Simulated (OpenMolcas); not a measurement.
# Multiconfigurational calculation for Co⁴⁺

System: Co⁴⁺, among 6 point charges of −2 e at 2.06 Å, octahedron (Oh), whose field is part of the energies.
Method: state-averaged SS-CASPT2, IPEA shift 0.25, imaginary shift 0.1 hartree, closed shells 3s 3p correlated, active space 5 electrons in the shell 3d, basis ANO-RCC-VDZP, DKH2 scalar Hamiltonian, spin-orbit coupling by RASSI with atomic mean-field integrals (OpenMolcas).

The input:
```
&GATEWAY
Coord
1

Co 0.0 0.0 0.0
Basis=ANO-RCC-VDZP
Group=XYZ
NoMove
AngMom=0.0 0.0 0.0
AMFI
XField
3 Angstrom 0
2.060000 0.000000 0.000000 -2.000000
0.000000 2.060000 0.000000 -2.000000
0.000000 0.000000 2.060000 -2.000000
&SEWARD
&RASSCF
FileOrb=start.orb
Symmetry=1
Spin=6
nActEl=5 0 0
Inactive=3 6
Ras2=5 0
CIRoot=1 1 1
SDav=1
CIMx=300
Iter=120 100
PrWF=0.3
OrbListing=Nothing
MaxOrb=0
>>> COPY $Project.JobIph JOB001
&RASSCF
FileOrb=start.orb
Symmetry=1
Spin=4
nActEl=5 0 0
Inactive=3 6
Ras2=5 0
CIRoot=24 24 1
SDav=24
CIMx=300
Iter=120 100
PrWF=0.3
OrbListing=Nothing
MaxOrb=0
>>> COPY $Project.JobIph JOB002
&RASSCF
FileOrb=start.orb
Symmetry=1
Spin=2
nActEl=5 0 0
Inactive=3 6
Ras2=5 0
CIRoot=75 75 1
SDav=75
CIMx=300
Iter=120 100
PrWF=0.3
OrbListing=Nothing
MaxOrb=0
>>> COPY $Project.JobIph JOB003
&RASSI
NrOfJobIphs=3 1 24 75
1
1 2 3 4 5 6 7 8 9 10 11 12 13 14 15 16 17 18 19 20 21 22 23 24
1 2 3 4 5 6 7 8 9 10 11 12 13 14 15 16 17 18 19 20 21 22 23 24 25 26 27
28 29 30 31 32 33 34 35 36 37 38 39 40 41 42 43 44 45 46 47 48 49 50 51
52 53 54 55 56 57 58 59 60 61 62 63 64 65 66 67 68 69 70 71 72 73 74 75
IphNames
JOB001
JOB002
JOB003
EJob
SpinOrbit
DIPRint=1.0
SOCoupling=1000.0
Subsets=2
Property=9
'ANGMOM' 1 'ANGMOM' 2 'ANGMOM' 3 'MLTPL  1' 1 'MLTPL  1' 2 'MLTPL  1' 3
'AMFI' 1 'AMFI' 2 'AMFI' 3
SOProperty=3
'ANGMOM' 1 'ANGMOM' 2 'ANGMOM' 3
>>> COPY JOB001 $Project.JobIph
&CASPT2
Multistate=1 1
Frozen=2 3
IPEA=0.25
Imaginary=0.1
MaxIter=60
WThr=0.0 0.3 0.05
PrWF=0.5
NoMix
>>> COPY JOB002 $Project.JobIph
&CASPT2
Multistate=24 1 2 3 4 5 6 7 8 9 10 11 12 13 14 15 16 17 18 19 20 21 22
23 24
NoMult
Frozen=2 3
IPEA=0.25
Imaginary=0.1
MaxIter=60
WThr=0.0 0.3 0.05
PrWF=0.5
NoMix
>>> COPY JOB003 $Project.JobIph
&CASPT2
Multistate=75 1 2 3 4 5 6 7 8 9 10 11 12 13 14 15 16 17 18 19 20 21 22
23 24 25 26 27 28 29 30 31 32 33 34 35 36 37 38 39 40 41 42 43 44 45 46
47 48 49 50 51 52 53 54 55 56 57 58 59 60 61 62 63 64 65 66 67 68 69 70
71 72 73 74 75
NoMult
Frozen=2 3
IPEA=0.25
Imaginary=0.1
MaxIter=60
WThr=0.0 0.3 0.05
PrWF=0.5
NoMix
```

The file start.orb holds starting orbitals from an earlier step. A driver script formed the levels outside the program, from RASSI's spin-orbit matrix and the CASPT2 energies (for multi-state variants, the effective Hamiltonian), averaged over the components of each term or state. The log and the time are those of the CASPT2 step.

Command:
```bash
OMP_NUM_THREADS=1 MOLCAS_MEM=1689 MOLCAS_PROJECT=a pymolcas a.inp > a.log  # once for each step of the input, in one work folder
```

Output (extracts):
```
--- CASPT2 ---
Orbital specifications:
      -----------------------

      Symmetry species                           1   2
                                                ag  au
      Frozen orbitals                            2   3
      Inactive orbitals                          1   3
      Active orbitals                            5   0
      Secondary orbitals                         7  13
      Deleted orbitals                           0   0
      Number of basis functions                 15  19
Type of calculation                        SS-CASPT2
      Fock operator                              state-specific
      IPEA shift                                 0.25
      Real shift                                 0.00
      Imaginary shift                            0.10
      The input orbitals will be transformed to quasi-canonical
Reference energy:       -1400.3664738592
      E2 (Non-variational):      -0.2483192274
      Shift correction:          -0.0000458930
      E2 (Variational):          -0.2483651204
      Total energy:           -1400.6148389796
      Residual norm:              0.0000004671
      Reference weight:           0.96895
      Contributions to the CASPT2 correlation energy
      Active & Virtual Only:         -0.0451418470
      One Inactive Excited:          -0.1311804622
      Two Inactive Excited:          -0.0719969181
::    CASPT2 Root  1     Total energy:  -1400.61483898
--- CASPT2 ---
Orbital specifications:
      -----------------------

      Symmetry species                           1   2
                                                ag  au
      Frozen orbitals                            2   3
      Inactive orbitals                          1   3
      Active orbitals                            5   0
      Secondary orbitals                         7  13
      Deleted orbitals                           0   0
      Number of basis functions                 15  19
Type of calculation                        SS-CASPT2
      Fock operator                              state-specific
      IPEA shift                                 0.25
      Real shift                                 0.00
      Imaginary shift                            0.10
      The input orbitals will be transformed to quasi-canonical
Reference energy:       -1400.1756074383
      E2 (Non-variational):      -0.2587317357
      Shift correction:          -0.0000521297
      E2 (Variational):          -0.2587838654
      Total energy:           -1400.4343913038
      Residual norm:              0.0000002683
      Reference weight:           0.96692
      Contributions to the CASPT2 correlation energy
      Active & Virtual Only:         -0.0481257203
      One Inactive Excited:          -0.1388645251
      Two Inactive Excited:          -0.0717414903
Reference energy:       -1400.1756074383
      E2 (Non-variational):      -0.2586044332
      Shift correction:          -0.0000522089
      E2 (Variational):          -0.2586566421
      Total energy:           -1400.4342640804
      Residual norm:              0.0000003955
      Reference weight:           0.96695
      Contributions to the CASPT2 correlation energy
      Active & Virtual Only:         -0.0480818726
      One Inactive Excited:          -0.1388023836
      Two Inactive Excited:          -0.0717201769
::    CASPT2 Root  1     Total energy:  -1400.43439130
::    CASPT2 Root  2     Total energy:  -1400.43426408
::    CASPT2 Root  3     Total energy:  -1400.43443591
::    CASPT2 Root  4     Total energy:  -1400.43272059
::    CASPT2 Root  5     Total energy:  -1400.43273466
::    CASPT2 Root  6     Total energy:  -1400.43278258
::    CASPT2 Root  7     Total energy:  -1400.43215445
::    CASPT2 Root  8     Total energy:  -1400.43211028
::    CASPT2 Root  9     Total energy:  -1400.43153373
::    CASPT2 Root 10     Total energy:  -1400.41156127
::    CASPT2 Root 11     Total energy:  -1400.41155060
::    CASPT2 Root 12     Total energy:  -1400.41162007
::    CASPT2 Root 13     Total energy:  -1400.39712628
::    CASPT2 Root 14     Total energy:  -1400.39714169
::    CASPT2 Root 15     Total energy:  -1400.39712018
::    CASPT2 Root 16     Total energy:  -1400.39597134
::    CASPT2 Root 17     Total energy:  -1400.39607764
::    CASPT2 Root 18     Total energy:  -1400.31800391
::    CASPT2 Root 19     Total energy:  -1400.31841571
::    CASPT2 Root 20     Total energy:  -1400.31835996
::    CASPT2 Root 21     Total energy:  -1400.31573291
::    CASPT2 Root 22     Total energy:  -1400.31580168
::    CASPT2 Root 23     Total energy:  -1400.31600780
::    CASPT2 Root 24     Total energy:  -1400.31564777
--- CASPT2 ---
Orbital specifications:
      -----------------------

      Symmetry species                           1   2
                                                ag  au
      Frozen orbitals                            2   3
      Inactive orbitals                          1   3
      Active orbitals                            5   0
      Secondary orbitals                         7  13
      Deleted orbitals                           0   0
      Number of basis functions                 15  19
Type of calculation                        SS-CASPT2
      Fock operator                              state-specific
      IPEA shift                                 0.25
      Real shift                                 0.00
      Imaginary shift                            0.10
      The input orbitals will be transformed to quasi-canonical
Reference energy:       -1400.0940175080
      E2 (Non-variational):      -0.2561131693
      Shift correction:          -0.0000506773
      E2 (Variational):          -0.2561638466
      Total energy:           -1400.3501813546
      Residual norm:              0.0000001022
      Reference weight:           0.96754
      Contributions to the CASPT2 correlation energy
      Active & Virtual Only:         -0.0451193819
      One Inactive Excited:          -0.1473009135
      Two Inactive Excited:          -0.0636928739
Reference energy:       -1400.0940175080
      E2 (Non-variational):      -0.2561630325
      Shift correction:          -0.0000507267
      E2 (Variational):          -0.2562137592
      Total energy:           -1400.3502312672
      Residual norm:              0.0000001034
      Reference weight:           0.96753
      Contributions to the CASPT2 correlation energy
      Active & Virtual Only:         -0.0451219630
      One Inactive Excited:          -0.1473183676
      Two Inactive Excited:          -0.0637227019
::    CASPT2 Root  1     Total energy:  -1400.35018135
::    CASPT2 Root  2     Total energy:  -1400.35023127
::    CASPT2 Root  3     Total energy:  -1400.35014772
::    CASPT2 Root  4     Total energy:  -1400.34980695
::    CASPT2 Root  5     Total energy:  -1400.34940736
::    CASPT2 Root  6     Total energy:  -1400.34942392
::    CASPT2 Root  7     Total energy:  -1400.34924478
::    CASPT2 Root  8     Total energy:  -1400.34909071
::    CASPT2 Root  9     Total energy:  -1400.34905415
::    CASPT2 Root 10     Total energy:  -1400.34889394
::    CASPT2 Root 11     Total energy:  -1400.34858197
::    CASPT2 Root 12     Total energy:  -1400.34850854
::    CASPT2 Root 13     Total energy:  -1400.34756812
::    CASPT2 Root 14     Total energy:  -1400.33525022
::    CASPT2 Root 15     Total energy:  -1400.33494045
::    CASPT2 Root 16     Total energy:  -1400.33511864
::    CASPT2 Root 17     Total energy:  -1400.33327514
::    CASPT2 Root 18     Total energy:  -1400.33334472
::    CASPT2 Root 19     Total energy:  -1400.32525244
::    CASPT2 Root 20     Total energy:  -1400.32529290
::    CASPT2 Root 21     Total energy:  -1400.32530592
::    CASPT2 Root 22     Total energy:  -1400.32280939
::    CASPT2 Root 23     Total energy:  -1400.31956318
::    CASPT2 Root 24     Total energy:  -1400.31958790
::    CASPT2 Root 25     Total energy:  -1400.31956293
::    CASPT2 Root 26     Total energy:  -1400.29763436
::    CASPT2 Root 27     Total energy:  -1400.29761865
::    CASPT2 Root 28     Total energy:  -1400.29763406
::    CASPT2 Root 29     Total energy:  -1400.29659823
::    CASPT2 Root 30     Total energy:  -1400.29655331
```

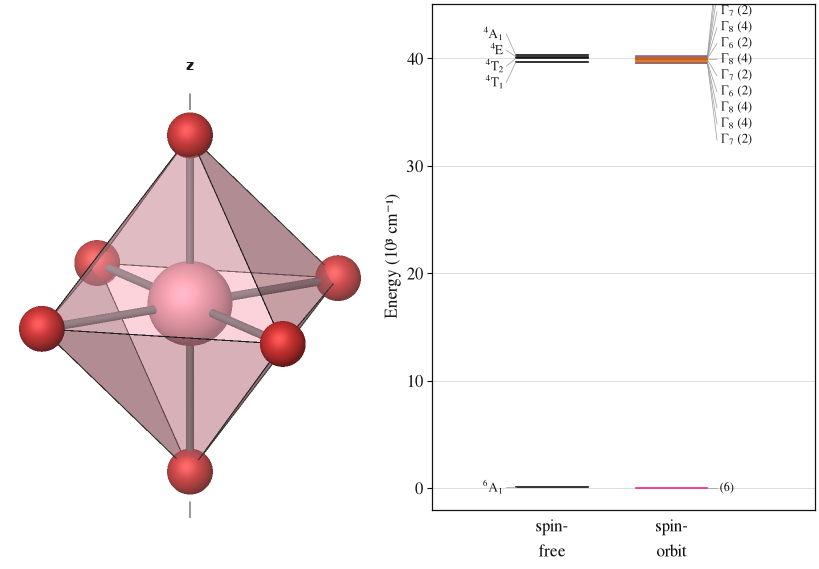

Fig. 1: Co⁴⁺ (3d⁵) among 6 point charges of −2 e at 2.06 Å, arranged as: octahedron (Oh), with its levels. Labels give the representation in O, Td, D4 or D3 as the site allows (double group for half-integer spin) where it could be assigned and, in brackets, the degeneracy; spin-free states, where drawn, share the zero of the spin-orbit levels. The ground level is 6-fold degenerate, 100 % from states of spin multiplicity 6. The next level lies at 39,600 cm⁻¹ (Γ₇). The lowest spin-free state is ⁶A₁, from the free-ion S term.

Results in brief:

```tsv
quantity	value
outcome	converged
energy of the lowest spin-free term	−1400.61484 hartree
energy of the lowest spin-orbit level	−1400.61509 hartree
CASPT2 correlation energy	−0.2484 hartree
largest spread among components of a term	90.4 cm⁻¹
lowest reference weight	0.959
hardware	1 thread of Arm Neoverse V1, 24 GiB of memory available, shared host
wall time	6.6 s
```

Notes:

The components of ⁴T1, which symmetry makes degenerate, are split by 90 cm⁻¹ in CASPT2, and those of 6 more by over 50 cm⁻¹. This is an artefact; the levels of such states rest on averages and are uncertain by about as much. To bear in mind: point charges lack covalency, field too small at true ligand charges; small active space favours high spin, ground spin may be wrong.
